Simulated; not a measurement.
**GaP: one change and its effect**

System: GaP (2 atoms in the cell).
Method of run A: DFT LDA, scalar-relativistic, plane waves, PAW, no spin polarisation.

The structure derives from an entry of the Crystallography Open Database. Text and figures count atoms from 1; the logs count them from 0 in places.

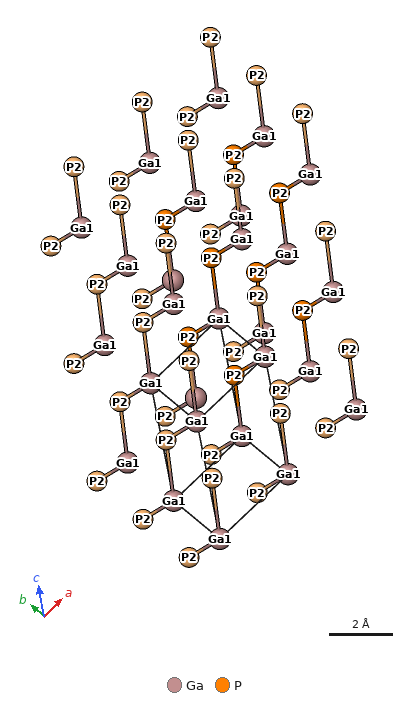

Figure 1. The structure as given in the input (ball-and-stick view of the cell of the calculation, set on other vectors, repeated 2 × 2 × 2, seen slightly off an axis; neighbours outside the cell are drawn fainter; atoms are numbered from 1 in the order of the input). Near neighbours in the crystal (not all of them lie inside the picture): Ga has 2 P at 2.00 to 2.28 Å; P has 2 Ga at 2.00 to 2.28 Å.

Input file, run A:
```yaml
crystal:
  lattice:
    - [0.0, 2.72525, 2.72525]
    - [2.72525, 0.0, 2.72525]
    - [2.72525, 2.72525, 0.0]
  atoms:
    - { symbol: Ga, position: [0.0, 0.0, 0.0] }
    - { symbol: P, position: [0.6261581506, 0.7912806165, 0.7087193835] }
basis:
  ecutwfc: 420
kpoints:
  mp_grid: { grid: [8, 8, 8] }
hamiltonian:
  xc: lda
scf:
  occupations: { method: gaussian, width: 0.05 }
output:
  forces: true
  stress: true
  eigenvalues: true
```

Launched with:
```bash
dft run input.yaml --threads 1 --pin off --max-ram 2560MiB --backend cpu --events-out ev --progress --plain --runs-dir out
```

Hardware: 1 thread of AMD EPYC (Zen 3), 189 GiB of memory available, shared host.

Output, shortened to warnings, some set-up lines, iterations and results (run A):
```
Basis set: ecut = 420 eV, 749 PW (Γ)
Symmetry: 1 space group operations
k-points: 260 of 512 (time reversal used)
Initial density: superposition of atomic densities (neutral atoms: chi_scale 0, normalization atom), corrected by the library's trained network
[...]
SCF iter   1: F=—  HF=-4432.535579 eV  |F-HF|=—  |Δ(HF+E_count)|=         —  Δρ=6.55e-3  dr2=1.57e-2  ethr=1.77e-3  ⟨swp⟩=6.1  Hψ=22518  notcnv=0
SCF iter   2: F=—  HF=-4432.532187 eV  |F-HF|=—  |Δ(HF+E_count)|=   3.39e-3  Δρ=3.39e-3  dr2=5.02e-3  ethr=8.72e-5  ⟨swp⟩=2.2  Hψ=6783  notcnv=0
SCF iter   3: F=—  HF=-4432.531082 eV  |F-HF|=—  |Δ(HF+E_count)|=   1.10e-3  Δρ=9.05e-4  dr2=2.01e-4  ethr=2.79e-5  ⟨swp⟩=3.0  Hψ=6618  notcnv=0
SCF iter   4: F=—  HF=-4432.530836 eV  |F-HF|=—  |Δ(HF+E_count)|=   2.46e-4  Δρ=3.78e-4  dr2=5.02e-5  ethr=1.12e-6  ⟨swp⟩=2.0  Hψ=5465  notcnv=0
SCF iter   5: F=—  HF=-4432.530833 eV  |F-HF|=—  |Δ(HF+E_count)|=   3.69e-6  Δρ=9.58e-5  dr2=5.76e-6  ethr=2.79e-7  ⟨swp⟩=2.5  Hψ=5738  notcnv=0
SCF iter   6: F=—  HF=-4432.530833 eV  |F-HF|=—  |Δ(HF+E_count)|=   6.22e-7  Δρ=3.63e-5  dr2=8.32e-7  ethr=3.20e-8  ⟨swp⟩=1.0  Hψ=3393  notcnv=0
SCF iter   7: F=-4432.530834 eV  HF=-4432.530834 eV  |F-HF|=6.72e-9  |Δ(HF+E_count)|=   1.43e-7  Δρ=7.38e-6  dr2=2.56e-8  ethr=5.56e-10  ⟨swp⟩=5.0  Hψ=18834  notcnv=0
SCF 1 converged in 7 iterations: F = -4432.530834 eV  dr2 = 2.56e-8
SCF converged after 7 iterations
Free energy (F): -4432.530834 eV
Harris-Foulkes:  -4432.530834 eV  (|F-HF|=6.72e-9)
Internal energy: -4432.530526 eV  (E = F + TS)
E sigma→0 (E₀):  -4432.530680 eV
Entropy (-TS):   -0.000307 eV (-0.154 meV/atom)
Fermi energy:    7.356430 eV
--- Per-component energies (eV) ---
  E_band       = -69.844282
  E_kinetic    = 188.258934
  E_local      = -2222.951972  (includes V_loc(G=0)·N_el)
  E_nonlocal   = 461.799955
  E_hartree    = 1021.672748
  E_xc         = -130.874060
  E_vxc        = -120.521744  (∫ρ·V_xc dr)
  E_paw        = -2451.624022  (= ΣΔE_a)
  E_vpaw       = -419.775398  (= ΣTr[D̂ρ^β])
  E_aug_tail   = -0.000125  (compensation charges beyond the density's cutoff)
  E_ewald      = -1300.657814
  E_core_change = 1.845831  (= ΣΔE_core)
  E_smearing   = -0.000307  (= −TS)
  E_closure    = 0.000000  (closes the sum)
  Σ components = -4432.530834   (vs F -4432.530834, Δ=0.00e0)
--- Forces (eV/Å), atoms counted from 1 ---
  atom   1  Ga     3.18250381    -3.99599634    -2.85483972
  atom   2  P     -3.18251640     3.99598713     2.85484285
  max |Σ_I F_I| component: 1.26e-5 eV/Å
--- Stress (GPa, compression-positive) ---
       11.084303      -8.532718     -14.840684
       -8.532716       0.803738       7.961002
      -14.840684       7.961002       6.922490
  P = ⅓ Tr σ = 6.2702 GPa (62.702 kbar)
```

Run B used a changed input.

The two runs side by side:

```csv
quantity,run A,run B
outcome,converged,converged
free energy per atom (eV),−2216.2654,−2216.4284
gap on the mesh (eV),0.00,0.00
pressure (GPa),6.27,3.74
largest force (eV/Å),5.852,3.612
SCF iterations,7,6
irreducible k-points,260,95
plane waves at Γ,749,749
wall time (shared host),23 s,7.6 s
```

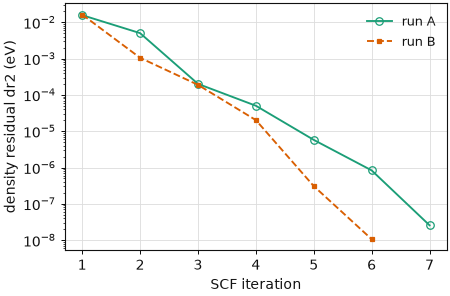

Figure 2. Convergence of the two runs: density residual dr2 against the SCF iteration. Run A takes 7 iterations in all, and run B takes 6.

What was changed in the input?

The change (lines with − go, lines with + come):
```diff
-    - { symbol: P, position: [0.6261581506, 0.7912806165, 0.7087193835] }
+    - { symbol: P, position: [0.6674387671, 0.8325612329, 0.6674387671] }
```

With the same functional and potentials, run B lies 163.0 meV per atom lower. The pressure goes from 6.27 to 3.74 GPa. The largest force goes from 5.852 to 3.612 eV/Å. The SCF takes 6 iterations against 7. The irreducible k-points go from 260 to 95. On the same kind of shared host run B took about 0.33 times as long.

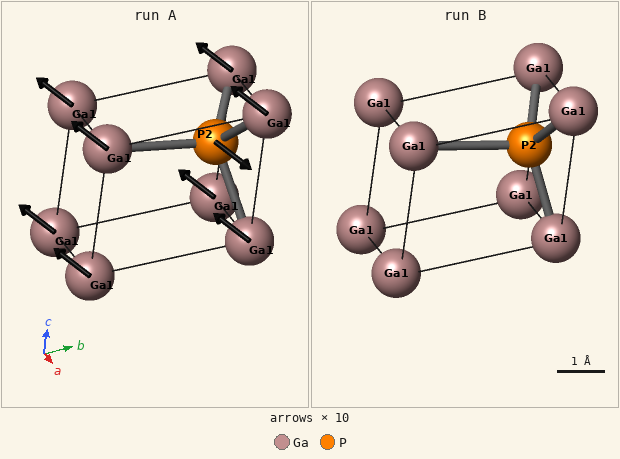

Figure 3. The two input geometries at one scale (ball-and-stick view of the cell of the calculation, seen slightly off an axis). The black arrows on the first give the shifts of the atoms relative to the cell, magnified 10 times. The largest moves, 0.11 Å, are those of Ga1 and P2. By element the largest moves are Ga 0.11 Å, P 0.11 Å. The lattice vectors keep their values. Among the contacts that change: Ga1–P2 2.283 → 2.132 Å.

Output, shortened to warnings, some set-up lines, iterations and results (run B):
```
Basis set: ecut = 420 eV, 749 PW (Γ)
Symmetry: 4 space group operations
k-points: 95 of 512 (time reversal used)
Initial density: superposition of atomic densities (neutral atoms: chi_scale 0, normalization atom), corrected by the library's trained network
[...]
SCF iter   1: F=—  HF=-4432.862023 eV  |F-HF|=—  |Δ(HF+E_count)|=         —  Δρ=6.66e-3  dr2=1.63e-2  ethr=1.77e-3  ⟨swp⟩=6.1  Hψ=8176  notcnv=0
SCF iter   2: F=—  HF=-4432.857073 eV  |F-HF|=—  |Δ(HF+E_count)|=   4.95e-3  Δρ=2.32e-3  dr2=1.05e-3  ethr=9.03e-5  ⟨swp⟩=2.4  Hψ=2681  notcnv=0
SCF iter   3: F=—  HF=-4432.856862 eV  |F-HF|=—  |Δ(HF+E_count)|=   2.11e-4  Δρ=8.81e-4  dr2=1.89e-4  ethr=5.85e-6  ⟨swp⟩=3.0  Hψ=2155  notcnv=0
SCF iter   4: F=—  HF=-4432.856841 eV  |F-HF|=—  |Δ(HF+E_count)|=   2.10e-5  Δρ=2.69e-4  dr2=2.02e-5  ethr=1.05e-6  ⟨swp⟩=2.0  Hψ=2055  notcnv=0
SCF iter   5: F=—  HF=-4432.856827 eV  |F-HF|=—  |Δ(HF+E_count)|=   1.35e-5  Δρ=3.11e-5  dr2=3.07e-7  ethr=1.12e-7  ⟨swp⟩=2.0  Hψ=2094  notcnv=0
SCF iter   6: F=-4432.856827 eV  HF=-4432.856827 eV  |F-HF|=4.80e-9  |Δ(HF+E_count)|=   1.21e-7  Δρ=6.49e-6  dr2=1.06e-8  ethr=5.56e-10  ⟨swp⟩=7.0  Hψ=6690  notcnv=0
SCF 1 converged in 6 iterations: F = -4432.856827 eV  dr2 = 1.06e-8
SCF converged after 6 iterations
Free energy (F): -4432.856827 eV
Harris-Foulkes:  -4432.856827 eV  (|F-HF|=4.80e-9)
Internal energy: -4432.856511 eV  (E = F + TS)
E sigma→0 (E₀):  -4432.856669 eV
Entropy (-TS):   -0.000316 eV (-0.158 meV/atom)
Fermi energy:    7.394851 eV
--- Per-component energies (eV) ---
  E_band       = -68.748555
  E_kinetic    = 187.850514
  E_local      = -2218.528679  (includes V_loc(G=0)·N_el)
  E_nonlocal   = 461.797676
  E_hartree    = 1020.401361
  E_xc         = -130.669708
  E_vxc        = -120.287260  (∫ρ·V_xc dr)
  E_paw        = -2451.938611  (= ΣΔE_a)
  E_vpaw       = -420.385380  (= ΣTr[D̂ρ^β])
  E_aug_tail   = -0.000117  (compensation charges beyond the density's cutoff)
  E_ewald      = -1303.614779
  E_core_change = 1.845831  (= ΣΔE_core)
  E_smearing   = -0.000316  (= −TS)
  E_closure    = 0.000000  (closes the sum)
  Σ components = -4432.856827   (vs F -4432.856827, Δ=0.00e0)
--- Forces (eV/Å), atoms counted from 1 ---
  atom   1  Ga    -0.00000000    -3.61199487    -0.00000000
  atom   2  P      0.00000000     3.61199956    -0.00000000
  max |Σ_I F_I| component: 4.69e-6 eV/Å
--- Stress (GPa, compression-positive) ---
        6.383310       0.000000     -13.085504
       -0.000000      -1.536592       0.000000
      -13.085504       0.000000       6.383310
  P = ⅓ Tr σ = 3.7433 GPa (37.433 kbar)
```
